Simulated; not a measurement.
**Run report: BHBr$_{2}$, molecular dynamics**

System: BHBr$_{2}$, SMILES BrBBr.
Method: RKS PBE/6-31G*.

The geometry comes from this level: PBE0-D4/def2-TZVP. Figures and captions count atoms from 1; the log counts them from 0 in places.

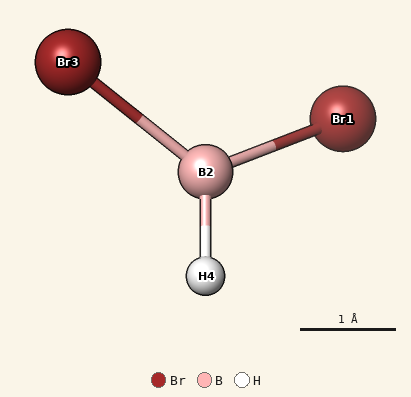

*The starting structure (ball-and-stick view, seen at a tilt; atoms are numbered from 1 in the order of the input).*

Bond lengths as drawn: B–Br 1.89 Å and B–H 1.19 Å.

**Input file**
```yaml
crystal:
  periodic: [false, false, false]
  atoms:
    - {symbol: Br, position_ang: [0.741772, 0.216791, 1.641631]}
    - {symbol: B, position_ang: [-0.143576, 0.036576, -0.019427]}
    - {symbol: Br, position_ang: [0.723164, -0.718355, -1.520836]}
    - {symbol: H, position_ang: [-1.265860, 0.404688, -0.121668]}
basis:
  gaussian: {orbitals: "6-31G*"}
hamiltonian: {xc: {name: PBE}}
md: {timestep: 0.5 fs, n_steps: 20, ensemble: nvt_nose_hoover, temperature: 700, initial_velocities: maxwell_boltzmann, seed: 874}
```

Run on 4 threads of Arm Neoverse V1, 23 GiB of memory available, shared host.

Launched with:
```bash
dft run in.yaml --threads 4 --pin off --events-out ev --progress --plain --max-ram 10444MiB
```

**The program's output**
```
Functional definition: PBE
  name "PBE"
  cite "Perdew, Burke & Ernzerhof, Phys. Rev. Lett. 77, 3865 (1996) doi:10.1103/PhysRevLett.77.3865"
  parent pbe
  parameter kappa = 0.804
  parameter beta = 0.06672455060314922
  exchange = pbe_x(kappa = kappa, mu = beta*pi^2/3)
  correlation = pbe_c(beta = beta)
893 factors; their error is unknown
mean field evaluation 1: about -140747.7606 eV, gradient 1.6e1 eV
mean field evaluation 2: about -140746.8978 eV, gradient 2.3e1 eV
mean field evaluation 4: about -140748.4331 eV, gradient 6.3e-1 eV
mean field evaluation 8: about -140748.4027 eV, gradient 1.6e-2 eV
mean field -140748.40270852 eV, -5172.4083968442 hartree, gradient 2.0e-5 eV, S^2 0.000000; 0 other end points of the search recorded, 0 dependent functions left out
the calculation of the forces begins
reference -140748.40273445 eV, -5172.4083977970 hartree; 38, 38 occupied and 49, 49 virtual orbitals, 893 factors
md step     0: t =     0.00 fs  T =   700.0 K  F+E_penalty+E_count = -140748.40270852 eV  E_kin = 0.180964 eV  conserved = -140748.22174452 eV  (23 SCF iters)
these checks for a lower state are left out or cut short: starts, cluster_reference, orbital_swaps, neighbouring_geometries, increment
893 factors; their error is unknown
mean field evaluation 16: about -140748.4311 eV, gradient 1.6e-3 eV
mean field -140748.40092669 eV, -5172.4083313632 hartree, gradient 2.1e-5 eV, S^2 0.000000; 0 other end points of the search recorded, 0 dependent functions left out
[... from here on the field's lines of each further geometry are left out, up to the last ...]
md step     1: t =     0.50 fs  T =   693.9 K  F+E_penalty+E_count = -140748.40092669 eV  E_kin = 0.179396 eV  conserved = -140748.22153046 eV  (26 SCF iters)
md step     2: t =     1.00 fs  T =   629.1 K  F+E_penalty+E_count = -140748.38377855 eV  E_kin = 0.162627 eV  conserved = -140748.22115194 eV  (27 SCF iters)
md step     3: t =     1.50 fs  T =   525.7 K  F+E_penalty+E_count = -140748.35662914 eV  E_kin = 0.135897 eV  conserved = -140748.22073369 eV  (27 SCF iters)
md step     4: t =     2.00 fs  T =   407.6 K  F+E_penalty+E_count = -140748.32571863 eV  E_kin = 0.105366 eV  conserved = -140748.22035592 eV  (28 SCF iters)
md step     5: t =     2.50 fs  T =   297.0 K  F+E_penalty+E_count = -140748.29684405 eV  E_kin = 0.076790 eV  conserved = -140748.22006089 eV  (28 SCF iters)
md step     6: t =     3.00 fs  T =   211.9 K  F+E_penalty+E_count = -140748.27463008 eV  E_kin = 0.054778 eV  conserved = -140748.21986303 eV  (28 SCF iters)
md step     7: t =     3.50 fs  T =   164.3 K  F+E_penalty+E_count = -140748.26221976 eV  E_kin = 0.042471 eV  conserved = -140748.21976536 eV  (28 SCF iters)
md step     8: t =     4.00 fs  T =   160.3 K  F+E_penalty+E_count = -140748.26117871 eV  E_kin = 0.041433 eV  conserved = -140748.21976744 eV  (28 SCF iters)
md step     9: t =     4.50 fs  T =   199.8 K  F+E_penalty+E_count = -140748.27147880 eV  E_kin = 0.051641 eV  conserved = -140748.21986875 eV  (28 SCF iters)
md step    10: t =     5.00 fs  T =   276.5 K  F+E_penalty+E_count = -140748.29149714 eV  E_kin = 0.071470 eV  conserved = -140748.22007083 eV  (28 SCF iters)
md step    11: t =     5.50 fs  T =   378.0 K  F+E_penalty+E_count = -140748.31802552 eV  E_kin = 0.097719 eV  conserved = -140748.22037130 eV  (28 SCF iters)
md step    12: t =     6.00 fs  T =   486.3 K  F+E_penalty+E_count = -140748.34636764 eV  E_kin = 0.125708 eV  conserved = -140748.22075420 eV  (27 SCF iters)
md step    13: t =     6.50 fs  T =   578.8 K  F+E_penalty+E_count = -140748.37066873 eV  E_kin = 0.149626 eV  conserved = -140748.22117602 eV  (27 SCF iters)
md step    14: t =     7.00 fs  T =   631.7 K  F+E_penalty+E_count = -140748.38468254 eV  E_kin = 0.163310 eV  conserved = -140748.22155140 eV  (27 SCF iters)
md step    15: t =     7.50 fs  T =   625.2 K  F+E_penalty+E_count = -140748.38316227 eV  E_kin = 0.161639 eV  conserved = -140748.22175044 eV  (27 SCF iters)
md step    16: t =     8.00 fs  T =   551.2 K  F+E_penalty+E_count = -140748.36385566 eV  E_kin = 0.142499 eV  conserved = -140748.22163042 eV  (25 SCF iters)
md step    17: t =     8.50 fs  T =   420.7 K  F+E_penalty+E_count = -140748.32956683 eV  E_kin = 0.108762 eV  conserved = -140748.22111765 eV  (27 SCF iters)
md step    18: t =     9.00 fs  T =   267.2 K  F+E_penalty+E_count = -140748.28903774 eV  E_kin = 0.069066 eV  conserved = -140748.22031430 eV  (27 SCF iters)
md step    19: t =     9.50 fs  T =   139.1 K  F+E_penalty+E_count = -140748.25514517 eV  E_kin = 0.035973 eV  conserved = -140748.21953445 eV  (27 SCF iters)
the calculation of the forces begins
reference -140748.24007196 eV, -5172.4024200609 hartree; 38, 38 occupied and 49, 49 virtual orbitals, 893 factors
893 factors; their error is unknown
mean field -140748.24004606 eV, -5172.4024191091 hartree, gradient 1.5e-5 eV, S^2 0.000000; 1 other end points of the search recorded, 0 dependent functions left out
the calculation of the forces begins
reference -140748.24007196 eV, -5172.4024200609 hartree; 38, 38 occupied and 49, 49 virtual orbitals, 893 factors
md step    20: t =    10.00 fs  T =    82.2 K  F+E_penalty+E_count = -140748.24004606 eV  E_kin = 0.021251 eV  conserved = -140748.21916904 eV  (25 SCF iters)
```

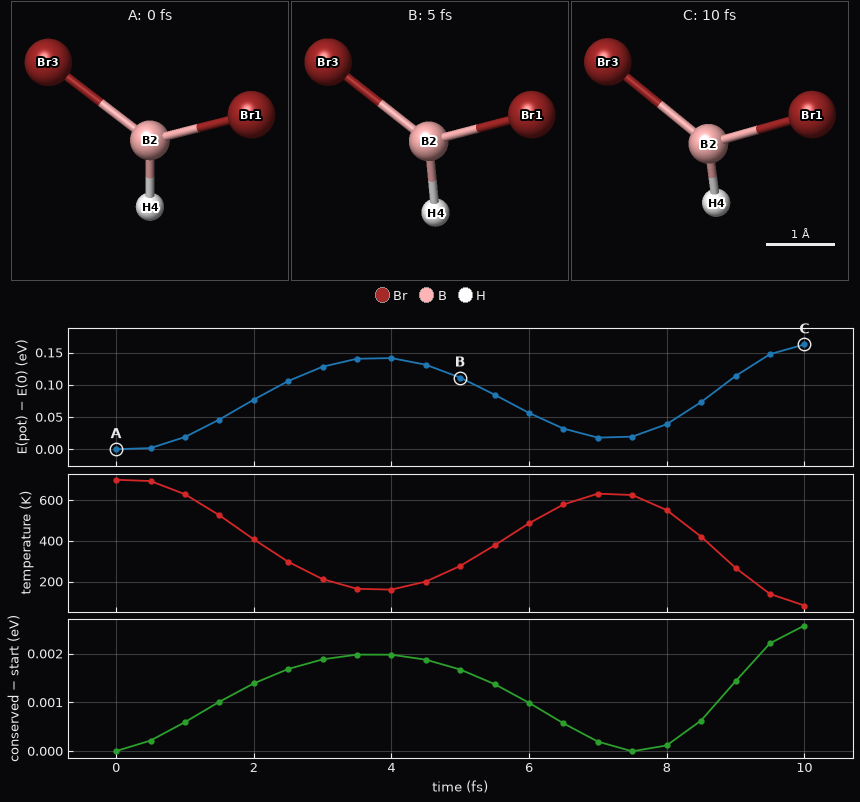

*Frames of the molecular dynamics (ball-and-stick, seen at a tilt) above the curves, on which the letters mark them.*

The trajectory kept here has 21 frames over 10 fs. The temperature starts at 700 K, ranges from 82 to 700 K and averages 403 K over the second half. The potential energy ends 0.163 eV above its first value. The conserved quantity stays within 0.0026 eV. After an unweighted best fit of the last frame on the first, the root-mean-square displacement is 0.05 Å.

```
Total energy: -140748.24007196 eV, -5172.4024200609 hartree
Atom 0 at     0.744451     0.218117     1.652304 Å, force    -0.130464     0.087389    -0.292131 eV/Å
Atom 1 at    -0.185723     0.066901    -0.042124 Å, force     3.278415    -1.115314     0.609974 eV/Å
Atom 2 at     0.725994    -0.722900    -1.529614 Å, force    -0.220252     0.194070    -0.000051 eV/Å
Atom 3 at    -1.250605     0.334674    -0.028486 Å, force    -2.927700     0.833855    -0.317793 eV/Å
Dipole moment:    -0.097895     0.026384    -0.050666 e Å
```

**Trajectory as extended XYZ (Å, eV, eV/Å), 21 frames, from step=0 to step=20**
```
4
Properties=species:S:1:pos:R:3:forces:R:3 step=0 time_fs=0.0 energy=-140748.40271 temperature=700.0
Br    0.7418    0.2168    1.6416    0.1715   0.0544   0.3871
B    -0.1436    0.0366   -0.0194   -0.0943   0.0309  -0.0084
Br    0.7232   -0.7184   -1.5208    0.1672  -0.1655  -0.3564
H    -1.2659    0.4047   -0.1217   -0.2444   0.0802  -0.0223
4
Properties=species:S:1:pos:R:3:forces:R:3 step=1 time_fs=0.5 energy=-140748.40093 temperature=693.9
Br    0.7419    0.2168    1.6421    0.1674   0.0558   0.3580
B    -0.1428    0.0373   -0.0212   -0.6862   0.2128   0.0090
Br    0.7233   -0.7186   -1.5212    0.1567  -0.1548  -0.3616
H    -1.2928    0.4091   -0.1141    0.3621  -0.1138  -0.0054
4
Properties=species:S:1:pos:R:3:forces:R:3 step=2 time_fs=1.0 energy=-140748.38378 temperature=629.1
Br    0.7420    0.2169    1.6426    0.1611   0.0571   0.3272
B    -0.1421    0.0382   -0.0229   -1.1818   0.3596   0.0421
Br    0.7234   -0.7188   -1.5215    0.1456  -0.1440  -0.3656
H    -1.3189    0.4132   -0.1066    0.8751  -0.2727  -0.0036
4
Properties=species:S:1:pos:R:3:forces:R:3 step=3 time_fs=1.5 energy=-140748.35663 temperature=525.7
Br    0.7421    0.2169    1.6431    0.1529   0.0584   0.2945
B    -0.1417    0.0391   -0.0247   -1.5731   0.4700   0.0874
Br    0.7235   -0.7190   -1.5219    0.1337  -0.1329  -0.3677
H    -1.3429    0.4166   -0.0990    1.2866  -0.3955  -0.0142
4
Properties=species:S:1:pos:R:3:forces:R:3 step=4 time_fs=2.0 energy=-140748.32572 temperature=407.6
Br    0.7422    0.2170    1.6437    0.1427   0.0595   0.2601
B    -0.1417    0.0401   -0.0264   -1.8638   0.5465   0.1413
Br    0.7237   -0.7192   -1.5223    0.1209  -0.1212  -0.3674
H    -1.3637    0.4191   -0.0915    1.6002  -0.4847  -0.0339
4
Properties=species:S:1:pos:R:3:forces:R:3 step=5 time_fs=2.5 energy=-140748.29684 temperature=297.0
Br    0.7424    0.2170    1.6442    0.1311   0.0604   0.2243
B    -0.1420    0.0412   -0.0281   -2.0626   0.5926   0.2000
Br    0.7238   -0.7194   -1.5227    0.1070  -0.1087  -0.3644
H    -1.3808    0.4205   -0.0841    1.8246  -0.5443  -0.0599
4
Properties=species:S:1:pos:R:3:forces:R:3 step=6 time_fs=3.0 energy=-140748.27463 temperature=211.9
Br    0.7425    0.2171    1.6447    0.1181   0.0613   0.1874
B    -0.1429    0.0425   -0.0298   -2.1791   0.6120   0.2606
Br    0.7240   -0.7197   -1.5231    0.0920  -0.0951  -0.3582
H    -1.3935    0.4205   -0.0769    1.9690  -0.5781  -0.0898
4
Properties=species:S:1:pos:R:3:forces:R:3 step=7 time_fs=3.5 energy=-140748.26222 temperature=164.3
Br    0.7426    0.2172    1.6453    0.1042   0.0621   0.1498
B    -0.1442    0.0438   -0.0314   -2.2203   0.6074   0.3208
Br    0.7241   -0.7199   -1.5235    0.0757  -0.0803  -0.3487
H    -1.4015    0.4192   -0.0698    2.0404  -0.5891  -0.1219
4
Properties=species:S:1:pos:R:3:forces:R:3 step=8 time_fs=4.0 energy=-140748.26118 temperature=160.3
Br    0.7428    0.2172    1.6458    0.0896   0.0629   0.1118
B    -0.1460    0.0454   -0.0329   -2.1901   0.5804   0.3788
Br    0.7243   -0.7201   -1.5239    0.0581  -0.0642  -0.3357
H    -1.4046    0.4164   -0.0630    2.0424  -0.5790  -0.1549
4
Properties=species:S:1:pos:R:3:forces:R:3 step=9 time_fs=4.5 energy=-140748.27148 temperature=199.8
Br    0.7429    0.2173    1.6464    0.0743   0.0637   0.0737
B    -0.1483    0.0470   -0.0343   -2.0880   0.5314   0.4332
Br    0.7244   -0.7204   -1.5244    0.0390  -0.0467  -0.3191
H    -1.4029    0.4123   -0.0566    1.9747  -0.5484  -0.1878
4
Properties=species:S:1:pos:R:3:forces:R:3 step=10 time_fs=5.0 energy=-140748.29150 temperature=276.5
Br    0.7430    0.2174    1.6469    0.0586   0.0646   0.0357
B    -0.1511    0.0488   -0.0357   -1.9095   0.4595   0.4829
Br    0.7246   -0.7206   -1.5248    0.0183  -0.0276  -0.2989
H    -1.3964    0.4068   -0.0507    1.8327  -0.4965  -0.2197
4
Properties=species:S:1:pos:R:3:forces:R:3 step=11 time_fs=5.5 energy=-140748.31803 temperature=378.0
Br    0.7432    0.2174    1.6475    0.0422   0.0657  -0.0020
B    -0.1543    0.0507   -0.0369   -1.6467   0.3633   0.5268
Br    0.7247   -0.7208   -1.5253   -0.0040  -0.0071  -0.2752
H    -1.3855    0.4002   -0.0453    1.6085  -0.4219  -0.2496
4
Properties=species:S:1:pos:R:3:forces:R:3 step=12 time_fs=6.0 energy=-140748.34637 temperature=486.3
Br    0.7433    0.2175    1.6480    0.0252   0.0671  -0.0392
B    -0.1579    0.0527   -0.0380   -1.2891   0.2404   0.5640
Br    0.7249   -0.7211   -1.5257   -0.0278   0.0149  -0.2483
H    -1.3707    0.3925   -0.0404    1.2918  -0.3224  -0.2764
4
Properties=species:S:1:pos:R:3:forces:R:3 step=13 time_fs=6.5 energy=-140748.37067 temperature=578.8
Br    0.7435    0.2176    1.6486    0.0074   0.0687  -0.0759
B    -0.1617    0.0547   -0.0390   -0.8271   0.0894   0.5936
Br    0.7250   -0.7213   -1.5262   -0.0531   0.0382  -0.2186
H    -1.3529    0.3841   -0.0363    0.8728  -0.1963  -0.2992
4
Properties=species:S:1:pos:R:3:forces:R:3 step=14 time_fs=7.0 energy=-140748.38468 temperature=631.7
Br    0.7436    0.2176    1.6491   -0.0113   0.0707  -0.1118
B    -0.1657    0.0567   -0.0399   -0.2564  -0.0896   0.6151
Br    0.7252   -0.7215   -1.5267   -0.0795   0.0624  -0.1866
H    -1.3330    0.3752   -0.0328    0.3472  -0.0435  -0.3166
4
Properties=species:S:1:pos:R:3:forces:R:3 step=15 time_fs=7.5 energy=-140748.38316 temperature=625.2
Br    0.7438    0.2177    1.6497   -0.0310   0.0730  -0.1470
B    -0.1698    0.0587   -0.0406    0.4148  -0.2928   0.6279
Br    0.7253   -0.7218   -1.5272   -0.1067   0.0871  -0.1531
H    -1.3122    0.3662   -0.0301   -0.2771   0.1327  -0.3279
4
Properties=species:S:1:pos:R:3:forces:R:3 step=16 time_fs=8.0 energy=-140748.36386 temperature=551.2
Br    0.7439    0.2178    1.6502   -0.0515   0.0756  -0.1809
B    -0.1738    0.0607   -0.0412    1.1560  -0.5107   0.6326
Br    0.7255   -0.7220   -1.5276   -0.1337   0.1118  -0.1190
H    -1.2921    0.3575   -0.0282   -0.9708   0.3233  -0.3328
4
Properties=species:S:1:pos:R:3:forces:R:3 step=17 time_fs=8.5 energy=-140748.32957 temperature=420.7
Br    0.7440    0.2179    1.6507   -0.0723   0.0785  -0.2131
B    -0.1776    0.0625   -0.0416    1.9069  -0.7262   0.6307
Br    0.7256   -0.7222   -1.5281   -0.1597   0.1357  -0.0855
H    -1.2743    0.3496   -0.0271   -1.6749   0.5121  -0.3321
4
Properties=species:S:1:pos:R:3:forces:R:3 step=18 time_fs=9.0 energy=-140748.28904 temperature=267.2
Br    0.7442    0.2179    1.6513   -0.0929   0.0815  -0.2429
B    -0.1809    0.0642   -0.0419    2.5780  -0.9154   0.6245
Br    0.7257   -0.7225   -1.5286   -0.1835   0.1578  -0.0537
H    -1.2606    0.3429   -0.0268   -2.3015   0.6760  -0.3279
4
Properties=species:S:1:pos:R:3:forces:R:3 step=19 time_fs=9.5 energy=-140748.25515 temperature=139.1
Br    0.7443    0.2180    1.6518   -0.1125   0.0845  -0.2694
B    -0.1837    0.0657   -0.0421    3.0648  -1.0520   0.6169
Br    0.7259   -0.7227   -1.5291   -0.2040   0.1775  -0.0250
H    -1.2523    0.3379   -0.0272   -2.7482   0.7900  -0.3225
4
Properties=species:S:1:pos:R:3:forces:R:3 step=20 time_fs=10.0 energy=-140748.24005 temperature=82.2
Br    0.7445    0.2181    1.6523   -0.1305   0.0874  -0.2921
B    -0.1857    0.0669   -0.0421    3.2784  -1.1153   0.6100
Br    0.7260   -0.7229   -1.5296   -0.2203   0.1941  -0.0001
H    -1.2506    0.3347   -0.0285   -2.9277   0.8339  -0.3178
```

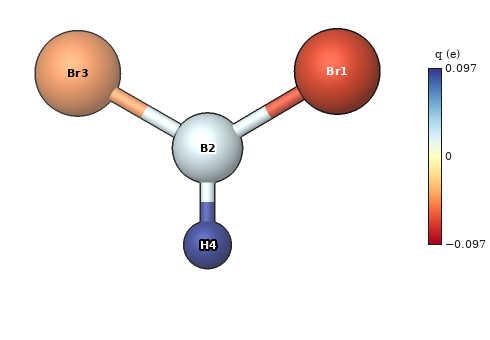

*Mulliken charges, as the colour of each atom (ball-and-stick view, seen at a tilt; atoms are numbered from 1 in the order of the input).*

By element: Br −0.07 to −0.05, B +0.02 and H +0.09 e.

**Summary**

| quantity | value |
| --- | --- |
| outcome | finished |
| mean temperature over the second half | 403 K |
| trajectory | 20 steps, 10 fs |
| ensemble | nvt_nose_hoover |
| temperature in the input | 700 K |
| time step | 0.5 fs |
| potential energy (last step) | −140748.2401 eV |
| SCF solution under orbital rotations (last step) | stable |
| largest force (length of the vector) (last step) | 3.516 eV/Å |
| dipole moment (last step) | 0.54 D |
| wall time | 13 s (CPU time 45 s) |
| peak memory | 0.15 GiB |

So short a trajectory is not equilibrated. The mean temperature stays far from the 700 K of the thermostat over the second half: the run isn't equilibrated.
